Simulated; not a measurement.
**Run report: Ge6H, geometry relaxation (part 1 of 2)**

System: Ge6H (slab, 7 atoms in the cell).
Method: DFT PBE, scalar-relativistic, plane waves, PAW, PAW set soft_1, no spin polarisation.

The structure derives from an entry of the Crystallography Open Database. The input holds or restrains some coordinates. Forces given for the steps count only the free coordinates. Figures and captions count atoms from 1; the log counts them from 0 in places.

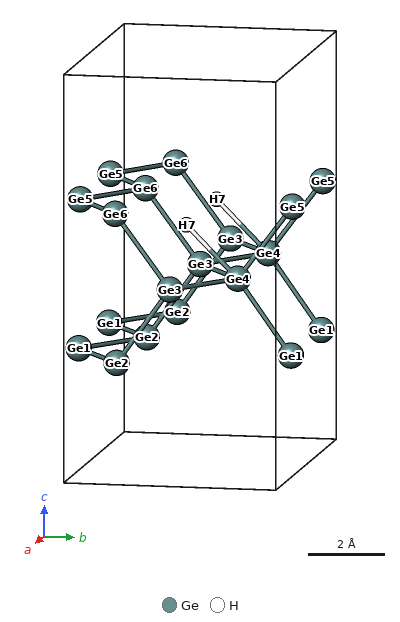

**Figure 1.** The starting structure (ball-and-stick view of the 2 × 1 repeat of the cell, with the vacuum cut short, seen slightly off an axis; atoms are numbered from 1 in the order of the input). An atom can appear more than once, as a periodic image.

## Input file
```yaml
crystal:
  lattice:
    - [4.0740542216, 0.0, 0.0]
    - [0.0, 5.761582734, 0.0]
    - [0.0, 0.0, 19.5242196567]
  atoms:
    - { symbol: Ge, position: [0.5, 0.0, 0.204873745] }
    - { symbol: Ge, position: [0.0, 0.25, 0.204873745] }
    - { symbol: Ge, position: [0.0, 0.500515658, 0.3087424243] }
    - { symbol: Ge, position: [0.5, 0.749484342, 0.3087424243] }
    - { symbol: Ge, position: [0.5, 0.0069199668, 0.410987983] }
    - { symbol: Ge, position: [0.0, 0.2430800332, 0.410987983] }
    - { symbol: H, position: [0.5, 0.5069199668, 0.3807516152] }
basis:
  ecutwfc: 420
kpoints:
  mp_grid: { grid: [7, 5, 1] }
hamiltonian:
  xc: pbe
  pseudopotentials: { kind: paw, paw: { folder: soft_1 } }
scf:
  occupations: { method: gaussian, width: 0.1 }
output:
  forces: true
  eigenvalues: true
  write_density: true
  write_potential: true
  elf: true
  volumetric_format: npy
relax:
  adjacent_minimum: "off"
  f_tol: 0.025
  max_steps: 16
  constraints: [{ sites: [0, 1, 2, 3, 4, 5] }, { sites: [6], fix: xy }]
efield:
  axis: 3
  dipole_correction: true
  ramp_width: 0.04
```

Machine: 4 threads of Arm Neoverse V1, 24 GiB of memory available, shared host.

Command:
```bash
dft run input.yaml --threads 4 --pin off --max-ram 12288MiB --backend cpu --events-out ev --progress --plain --runs-dir out
```

## Output
```
Engine: dft, aarch64-unknown-linux-gnu
Pseudopotentials: kind: paw
Pseudopotential: Ge, paw, valence charge 14, recommended cutoff 420 eV (normal), [file]
Pseudopotential: H, paw, valence charge 1, recommended cutoff 420 eV (normal), [file]
Functional definition: PBE
  parameter kappa = 0.804
  parameter beta = 0.06672455060314922
  exchange = pbe_x(kappa = kappa, mu = beta*pi^2/3)
  correlation = pbe_c(beta = beta)
Crystal: 7 atoms, lattice volume = 458.292 Å³
Basis set: ecut = 420 eV, 8999 PW (Γ), exchange–correlation on 60×80×270 points (8 copies of the dense FFT grid, shifted against one another)
Bands: 51, of which v1, the nominal top of the filled ones, is band 43 counted from 1 (42 counted from 0)
Symmetry: 2 space group operations
Space group: Pm (ITA 6), of the structure as read, at distance tolerance 7.7e-5 Å
k-points: 12 of 35 (time reversal used)
Non-local potential: Ge, projectors of the file, l = 0: 2, l = 1: 2, l = 2: 3, l = 3: 1
Non-local potential: H, projectors of the file, l = 0: 2, l = 1: 1
PAW form: soft (Blöchl's): semilocal exchange-correlation on the pseudo side does not see the compensation charge
PAW one-centre angular grid: Ge, 590 points (default); XC on 64 Gauss nodes
PAW one-centre angular grid: H, 110 points (default); XC on 64 Gauss nodes
Initial density: superposition of atomic densities (neutral atoms: chi_scale 0, normalization atom)
Initial wavefunctions: pseudopotential atomic-orbital guess
Functional: x = pbe(κ = 0.804, μ = 0.2195149727645171), c = pbe(β = 0.06672455060314922)
iter 1 solved again at ethr=2.76e-3 eV; its pass at ethr=3.10e-3 eV (dr2=2.35e0 eV) is discarded
SCF iter   1: F=—  HF=-25781.632760 eV  |F-HF|=—  |Δ(HF+E_count)|=         —  Δρ=1.75e-2  dr2=2.39e0  ethr=2.76e-3  p=0.000 e·Å  D=4.03e-7 V/Å  ΔV_dip=-0.00 eV  dr2_dipole=1.87e-2  V_vac-E_F(+/−)=5.76/5.76 eV  ⟨swp⟩=1.0  Hψ=3087  notcnv=0
efield: sawtooth ramp at fractional position 0.7879 (placed from the atoms, in the widest stretch of the axis that holds none; the zero of the levels goes with the place), width 0.0400; the density the first Hamiltonian is built on has a dipole p = 0.000 e·Å; the dipole correction subtracts the counter field D = 4.03e-7 V/Å, which shifts the + side's vacuum level by -0.00 eV against the − side's; the planar-averaged density in the ramp window peaks in size at 1.1e-6 e/Å³
preconditioner: auto → LDOS  [metal: Δε(μ)=0.099 eV  Ē_g=21.398 eV  σ=0.100 eV  W_gap=0.47  n_scr=72 (ndim 8)  ℏωp=16.0 eV  f_vac=0.611  D(μ)=2.92/eV (n_scr^D=6)  β→1.0]
SCF iter   2: F=—  HF=-25781.259868 eV  |F-HF|=—  |Δ(HF+E_count)|=   3.73e-1  Δρ=5.64e-3  dr2=4.02e-1  ethr=2.76e-3  p=-0.021 e·Å  D=-8.10e-3 V/Å  ΔV_dip=0.16 eV  dr2_dipole=8.51e-2  V_vac-E_F(+/−)=4.69/4.53 eV  ⟨swp⟩=4.2  Hψ=1219  notcnv=0  defer=8
SCF iter   3: F=—  HF=-25781.241911 eV  |F-HF|=—  |Δ(HF+E_count)|=   1.80e-2  Δρ=2.11e-3  dr2=7.73e-2  ethr=4.73e-4  p=0.013 e·Å  D=5.31e-3 V/Å  ΔV_dip=-0.10 eV  dr2_dipole=1.16e-2  V_vac-E_F(+/−)=4.69/4.79 eV  ⟨swp⟩=3.7  Hψ=1254  notcnv=0  defer=29
SCF iter   4: F=—  HF=-25781.231889 eV  |F-HF|=—  |Δ(HF+E_count)|=   1.00e-2  Δρ=6.04e-4  dr2=5.13e-3  ethr=9.10e-5  p=0.010 e·Å  D=4.10e-3 V/Å  ΔV_dip=-0.08 eV  dr2_dipole=3.56e-4  V_vac-E_F(+/−)=4.61/4.69 eV  ⟨swp⟩=2.6  Hψ=939  notcnv=0  defer=27
SCF iter   5: F=—  HF=-25781.231476 eV  |F-HF|=—  |Δ(HF+E_count)|=   4.13e-4  Δρ=2.66e-4  dr2=6.04e-4  ethr=6.03e-6  p=0.012 e·Å  D=4.85e-3 V/Å  ΔV_dip=-0.09 eV  dr2_dipole=4.78e-5  V_vac-E_F(+/−)=4.56/4.65 eV  ⟨swp⟩=3.0  Hψ=1173  notcnv=0  defer=29
SCF iter   6: F=—  HF=-25781.231347 eV  |F-HF|=—  |Δ(HF+E_count)|=   1.29e-4  Δρ=6.67e-5  dr2=6.43e-5  ethr=7.11e-7  p=0.013 e·Å  D=5.09e-3 V/Å  ΔV_dip=-0.10 eV  dr2_dipole=5.73e-6  V_vac-E_F(+/−)=4.54/4.64 eV  ⟨swp⟩=2.0  Hψ=1096  notcnv=0  defer=29
SCF iter   7: F=-25781.231347 eV  HF=-25781.231348 eV  |F-HF|=6.78e-7  |Δ(HF+E_count)|=   4.31e-7  Δρ=2.11e-5  dr2=2.88e-6  ethr=1.84e-8  p=0.013 e·Å  D=5.26e-3 V/Å  ΔV_dip=-0.10 eV  dr2_dipole=2.87e-9  V_vac-E_F(+/−)=4.53/4.63 eV  ⟨swp⟩=22.4  Hψ=6555  notcnv=0
SCF 1 converged in 7 iterations: F = -25781.231347 eV  dr2 = 2.88e-6
  greatest PAW one-centre occupation: 0.998 electrons in one spin orbital (limit 2), on the Ge atom at site 2 (counted from 0), in its partial waves of l = 2
relax step   1: F+E_penalty+E_count = -25781.23134716 eV  Δ(F+E_penalty+E_count) = +0.000e0 eV  max|allowed force component| = 2.875e-1 eV/Å  Δτ_max = 0.0000 Å  (7 SCF iters, dr2 threshold 1.56e-5 eV, accepted)
Initial density: handed on by an earlier stage of this run
Initial wavefunctions: those handed on with the density
iter 1 solved again at ethr=4.47e-5 eV; its pass at ethr=3.10e-3 eV (dr2=3.80e-2 eV) is discarded
SCF iter   1: F=—  HF=-25781.306187 eV  |F-HF|=—  |Δ(HF+E_count)|=         —  Δρ=2.60e-3  dr2=3.46e-2  ethr=4.47e-5  p=0.013 e·Å  D=5.26e-3 V/Å  ΔV_dip=-0.10 eV  dr2_dipole=5.87e-4  V_vac-E_F(+/−)=4.54/4.65 eV  ⟨swp⟩=1.1  Hψ=1799  notcnv=0  defer=30
efield: sawtooth ramp at fractional position 0.7879 (handed on by an earlier solve), width 0.0400; the density the first Hamiltonian is built on has a dipole p = 0.013 e·Å; the dipole correction subtracts the counter field D = 5.26e-3 V/Å, which shifts the + side's vacuum level by -0.10 eV against the − side's; the planar-averaged density in the ramp window peaks in size at 1.7e-6 e/Å³
preconditioner: auto → LDOS  [metal: Δε(μ)=0.078 eV  Ē_g=21.468 eV  σ=0.100 eV  W_gap=0.38  n_scr=72 (ndim 8)  ℏωp=16.0 eV  f_vac=0.626  D(μ)=3.56/eV (n_scr^D=12)  β→1.0]
SCF iter   2: F=—  HF=-25781.299614 eV  |F-HF|=—  |Δ(HF+E_count)|=   6.57e-3  Δρ=6.22e-4  dr2=3.43e-3  ethr=4.07e-5  p=0.018 e·Å  D=7.16e-3 V/Å  ΔV_dip=-0.14 eV  dr2_dipole=6.77e-4  V_vac-E_F(+/−)=4.55/4.69 eV  ⟨swp⟩=2.0  Hψ=733  notcnv=0  defer=30
SCF iter   3: F=—  HF=-25781.299786 eV  |F-HF|=—  |Δ(HF+E_count)|=   1.71e-4  Δρ=2.91e-4  dr2=8.27e-4  ethr=4.03e-6  p=0.015 e·Å  D=5.89e-3 V/Å  ΔV_dip=-0.11 eV  dr2_dipole=9.68e-6  V_vac-E_F(+/−)=4.55/4.67 eV  ⟨swp⟩=3.0  Hψ=1135  notcnv=0  defer=30
SCF iter   4: F=—  HF=-25781.299628 eV  |F-HF|=—  |Δ(HF+E_count)|=   1.58e-4  Δρ=6.68e-5  dr2=4.07e-5  ethr=9.73e-7  p=0.016 e·Å  D=6.23e-3 V/Å  ΔV_dip=-0.12 eV  dr2_dipole=8.69e-7  V_vac-E_F(+/−)=4.55/4.68 eV  ⟨swp⟩=3.0  Hψ=1144  notcnv=0  defer=30
SCF iter   5: F=—  HF=-25781.299628 eV  |F-HF|=—  |Δ(HF+E_count)|=   8.59e-7  Δρ=2.84e-5  dr2=5.86e-6  ethr=6.08e-9  p=0.016 e·Å  D=6.31e-3 V/Å  ΔV_dip=-0.12 eV  dr2_dipole=5.23e-8  V_vac-E_F(+/−)=4.55/4.68 eV  ⟨swp⟩=20.7  Hψ=6482  notcnv=0
SCF iter   6: F=-25781.299627 eV  HF=-25781.299628 eV  |F-HF|=1.81e-7  |Δ(HF+E_count)|=   8.14e-7  Δρ=8.81e-6  dr2=6.81e-7  ethr=6.08e-9  p=0.016 e·Å  D=6.35e-3 V/Å  ΔV_dip=-0.12 eV  dr2_dipole=3.11e-8  V_vac-E_F(+/−)=4.55/4.68 eV  ⟨swp⟩=12.9  Hψ=5557  notcnv=0
SCF 2 converged in 6 iterations: F = -25781.299627 eV  dr2 = 6.81e-7
relax step   2: F+E_penalty+E_count = -25781.29962748 eV  Δ(F+E_penalty+E_count) = -6.828e-2 eV  max|allowed force component| = 3.712e-1 eV/Å  Δτ_max = 0.1950 Å  (6 SCF iters, dr2 threshold 5.17e-6 eV, accepted)
SCF iter   1: F=—  HF=-25781.366374 eV  |F-HF|=—  |Δ(HF+E_count)|=         —  Δρ=2.84e-3  dr2=3.09e-2  ethr=4.07e-4  p=0.016 e·Å  D=6.35e-3 V/Å  ΔV_dip=-0.12 eV  dr2_dipole=3.28e-6  V_vac-E_F(+/−)=4.56/4.69 eV  ⟨swp⟩=3.9  Hψ=1152  notcnv=0  defer=29
efield: sawtooth ramp at fractional position 0.7879 (handed on by an earlier solve), width 0.0400; the density the first Hamiltonian is built on has a dipole p = 0.016 e·Å; the dipole correction subtracts the counter field D = 6.35e-3 V/Å, which shifts the + side's vacuum level by -0.12 eV against the − side's; the planar-averaged density in the ramp window peaks in size at 6.7e-7 e/Å³
preconditioner: auto → LDOS  [metal: Δε(μ)=0.080 eV  Ē_g=21.492 eV  σ=0.100 eV  W_gap=0.42  n_scr=72 (ndim 8)  ℏωp=16.0 eV  f_vac=0.627  D(μ)=5.24/eV (n_scr^D=18)  β→1.0]
SCF iter   2: F=—  HF=-25781.360447 eV  |F-HF|=—  |Δ(HF+E_count)|=   5.93e-3  Δρ=5.96e-4  dr2=2.46e-3  ethr=3.64e-5  p=0.018 e·Å  D=7.00e-3 V/Å  ΔV_dip=-0.14 eV  dr2_dipole=3.80e-5  V_vac-E_F(+/−)=4.56/4.70 eV  ⟨swp⟩=2.0  Hψ=864  notcnv=0  defer=29
SCF iter   3: F=—  HF=-25781.360882 eV  |F-HF|=—  |Δ(HF+E_count)|=   4.35e-4  Δρ=3.54e-4  dr2=1.39e-3  ethr=2.89e-6  p=0.017 e·Å  D=6.60e-3 V/Å  ΔV_dip=-0.13 eV  dr2_dipole=7.45e-5  V_vac-E_F(+/−)=4.56/4.69 eV  ⟨swp⟩=2.0  Hψ=1098  notcnv=0  defer=29
SCF iter   4: F=—  HF=-25781.360662 eV  |F-HF|=—  |Δ(HF+E_count)|=   2.19e-4  Δρ=1.15e-4  dr2=1.48e-4  ethr=1.63e-6  p=0.017 e·Å  D=6.72e-3 V/Å  ΔV_dip=-0.13 eV  dr2_dipole=1.14e-5  V_vac-E_F(+/−)=4.56/4.69 eV  ⟨swp⟩=2.9  Hψ=1056  notcnv=0  defer=29
SCF iter   5: F=—  HF=-25781.360675 eV  |F-HF|=—  |Δ(HF+E_count)|=   1.28e-5  Δρ=4.78e-5  dr2=1.62e-5  ethr=1.74e-7  p=0.017 e·Å  D=6.71e-3 V/Å  ΔV_dip=-0.13 eV  dr2_dipole=9.61e-9  V_vac-E_F(+/−)=4.56/4.69 eV  ⟨swp⟩=2.0  Hψ=1096  notcnv=0  defer=29
SCF iter   6: F=-25781.360667 eV  HF=-25781.360668 eV  |F-HF|=9.58e-7  |Δ(HF+E_count)|=   7.44e-6  Δρ=2.00e-5  dr2=3.51e-6  ethr=1.01e-8  p=0.017 e·Å  D=6.73e-3 V/Å  ΔV_dip=-0.13 eV  dr2_dipole=6.96e-8  V_vac-E_F(+/−)=4.56/4.69 eV  ⟨swp⟩=20.3  Hψ=6373  notcnv=0
SCF 3 converged in 6 iterations: F = -25781.360667 eV  dr2 = 3.51e-6
relax step   3: F+E_penalty+E_count = -25781.36066671 eV  Δ(F+E_penalty+E_count) = -6.104e-2 eV  max|allowed force component| = 2.270e-1 eV/Å  Δτ_max = 0.1950 Å  (6 SCF iters, dr2 threshold 8.61e-6 eV, accepted)
SCF iter   1: F=—  HF=-25781.387764 eV  |F-HF|=—  |Δ(HF+E_count)|=         —  Δρ=3.28e-3  dr2=3.94e-2  ethr=3.64e-4  p=0.017 e·Å  D=6.73e-3 V/Å  ΔV_dip=-0.13 eV  dr2_dipole=1.83e-3  V_vac-E_F(+/−)=4.55/4.68 eV  ⟨swp⟩=4.1  Hψ=1205  notcnv=0  defer=29
efield: sawtooth ramp at fractional position 0.7879 (handed on by an earlier solve), width 0.0400; the density the first Hamiltonian is built on has a dipole p = 0.017 e·Å; the dipole correction subtracts the counter field D = 6.73e-3 V/Å, which shifts the + side's vacuum level by -0.13 eV against the − side's; the planar-averaged density in the ramp window peaks in size at 1.1e-6 e/Å³
preconditioner: auto → LDOS  [metal: Δε(μ)=0.026 eV  Ē_g=21.520 eV  σ=0.100 eV  W_gap=0.14  n_scr=72 (ndim 8)  ℏωp=16.0 eV  f_vac=0.627  D(μ)=6.08/eV (n_scr^D=24)  β→1.0]
SCF iter   2: F=—  HF=-25781.381429 eV  |F-HF|=—  |Δ(HF+E_count)|=   6.33e-3  Δρ=5.97e-4  dr2=3.61e-3  ethr=4.64e-5  p=0.016 e·Å  D=6.39e-3 V/Å  ΔV_dip=-0.12 eV  dr2_dipole=1.09e-5  V_vac-E_F(+/−)=4.55/4.68 eV  ⟨swp⟩=2.0  Hψ=852  notcnv=0  defer=29
SCF iter   3: F=—  HF=-25781.381739 eV  |F-HF|=—  |Δ(HF+E_count)|=   3.10e-4  Δρ=3.37e-4  dr2=1.65e-3  ethr=4.25e-6  p=0.016 e·Å  D=6.18e-3 V/Å  ΔV_dip=-0.12 eV  dr2_dipole=2.33e-4  V_vac-E_F(+/−)=4.56/4.68 eV  ⟨swp⟩=2.7  Hψ=1056  notcnv=0  defer=29
SCF iter   4: F=—  HF=-25781.381588 eV  |F-HF|=—  |Δ(HF+E_count)|=   1.51e-4  Δρ=1.14e-4  dr2=2.36e-4  ethr=1.94e-6  p=0.016 e·Å  D=6.14e-3 V/Å  ΔV_dip=-0.12 eV  dr2_dipole=4.39e-5  V_vac-E_F(+/−)=4.55/4.67 eV  ⟨swp⟩=2.0  Hψ=709  notcnv=0  defer=29
SCF iter   5: F=—  HF=-25781.381595 eV  |F-HF|=—  |Δ(HF+E_count)|=   7.01e-6  Δρ=5.91e-5  dr2=3.85e-5  ethr=2.78e-7  p=0.015 e·Å  D=6.03e-3 V/Å  ΔV_dip=-0.12 eV  dr2_dipole=3.15e-6  V_vac-E_F(+/−)=4.56/4.67 eV  ⟨swp⟩=2.0  Hψ=1037  notcnv=0  defer=29
SCF iter   6: F=-25781.381580 eV  HF=-25781.381584 eV  |F-HF|=3.24e-6  |Δ(HF+E_count)|=   1.16e-5  Δρ=2.47e-5  dr2=6.03e-6  ethr=2.27e-8  p=0.015 e·Å  D=6.00e-3 V/Å  ΔV_dip=-0.12 eV  dr2_dipole=1.73e-7  V_vac-E_F(+/−)=4.56/4.67 eV  ⟨swp⟩=20.2  Hψ=6396  notcnv=0
SCF 4 converged in 6 iterations: F = -25781.381580 eV  dr2 = 6.03e-6
relax step   4: F+E_penalty+E_count = -25781.38158040 eV  Δ(F+E_penalty+E_count) = -2.091e-2 eV  max|allowed force component| = 2.888e-2 eV/Å  Δτ_max = 0.1950 Å  (6 SCF iters, dr2 threshold 1.93e-5 eV, accepted)
SCF iter   1: F=—  HF=-25781.381910 eV  |F-HF|=—  |Δ(HF+E_count)|=         —  Δρ=3.51e-4  dr2=4.11e-4  ethr=4.53e-6  p=0.015 e·Å  D=6.00e-3 V/Å  ΔV_dip=-0.12 eV  dr2_dipole=1.38e-5  V_vac-E_F(+/−)=4.56/4.67 eV  ⟨swp⟩=2.1  Hψ=1003  notcnv=0  defer=10
efield: sawtooth ramp at fractional position 0.7879 (handed on by an earlier solve), width 0.0400; the density the first Hamiltonian is built on has a dipole p = 0.015 e·Å; the dipole correction subtracts the counter field D = 6.00e-3 V/Å, which shifts the + side's vacuum level by -0.12 eV against the − side's; the planar-averaged density in the ramp window peaks in size at 1.5e-6 e/Å³
preconditioner: auto → LDOS  [metal: Δε(μ)=0.016 eV  Ē_g=21.507 eV  σ=0.100 eV  W_gap=0.09  n_scr=72 (ndim 8)  ℏωp=16.0 eV  f_vac=0.626  D(μ)=6.08/eV (n_scr^D=24)  β→1.0]
SCF iter   2: F=—  HF=-25781.381851 eV  |F-HF|=—  |Δ(HF+E_count)|=   5.87e-5  Δρ=6.14e-5  dr2=3.65e-5  ethr=4.83e-7  p=0.015 e·Å  D=6.06e-3 V/Å  ΔV_dip=-0.12 eV  dr2_dipole=1.98e-7  V_vac-E_F(+/−)=4.56/4.68 eV  ⟨swp⟩=2.0  Hψ=851  notcnv=0  defer=10
SCF iter   3: F=—  HF=-25781.381854 eV  |F-HF|=—  |Δ(HF+E_count)|=   2.94e-6  Δρ=3.13e-5  dr2=1.09e-5  ethr=4.30e-8  p=0.015 e·Å  D=6.07e-3 V/Å  ΔV_dip=-0.12 eV  dr2_dipole=1.72e-6  V_vac-E_F(+/−)=4.56/4.68 eV  ⟨swp⟩=2.0  Hψ=1093  notcnv=0  defer=10
SCF iter   4: F=—  HF=-25781.381853 eV  |F-HF|=—  |Δ(HF+E_count)|=   8.17e-7  Δρ=1.26e-5  dr2=1.52e-6  ethr=1.28e-8  p=0.015 e·Å  D=6.08e-3 V/Å  ΔV_dip=-0.12 eV  dr2_dipole=2.59e-7  V_vac-E_F(+/−)=4.56/4.68 eV  ⟨swp⟩=2.0  Hψ=1089  notcnv=0  defer=10
SCF iter   5: F=—  HF=-25781.381854 eV  |F-HF|=—  |Δ(HF+E_count)|=   4.99e-7  Δρ=6.25e-6  dr2=3.43e-7  ethr=1.79e-9  p=0.015 e·Å  D=6.09e-3 V/Å  ΔV_dip=-0.12 eV  dr2_dipole=4.04e-8  V_vac-E_F(+/−)=4.56/4.68 eV  ⟨swp⟩=2.0  Hψ=1093  notcnv=0  defer=10
SCF iter   6: F=-25781.381854 eV  HF=-25781.381854 eV  |F-HF|=2.25e-9  |Δ(HF+E_count)|=   7.49e-8  Δρ=1.64e-6  dr2=3.48e-8  ethr=1.18e-10  p=0.015 e·Å  D=6.09e-3 V/Å  ΔV_dip=-0.12 eV  dr2_dipole=6.45e-9  V_vac-E_F(+/−)=4.56/4.68 eV  ⟨swp⟩=15.8  Hψ=4785  notcnv=0
SCF 5 converged in 6 iterations: F = -25781.381854 eV  dr2 = 3.48e-8
relax step   5: F+E_penalty+E_count = -25781.38185353 eV  Δ(F+E_penalty+E_count) = -2.731e-4 eV  max|allowed force component| = 7.782e-4 eV/Å  Δτ_max = 0.0193 Å  (6 SCF iters, accepted)
```

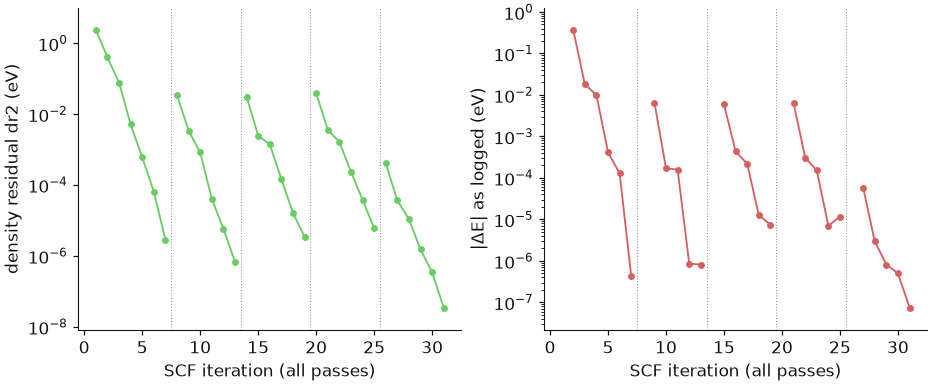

**Figure 2.** Convergence of the self-consistent field: density residual dr2 and size of the energy change against the SCF iteration. The dotted lines part the SCF passes of the relaxation: geometry steps, rejected trials and re-solves on a re-selected basis. The 5 passes take 6 to 7 iterations each, 31 in all.

Time and hardware: the PBE relaxation behind this (7 atoms in its input) took 51 s of wall time on 4 threads of Arm Neoverse V1. The machine was shared with other jobs. The program was a development build.
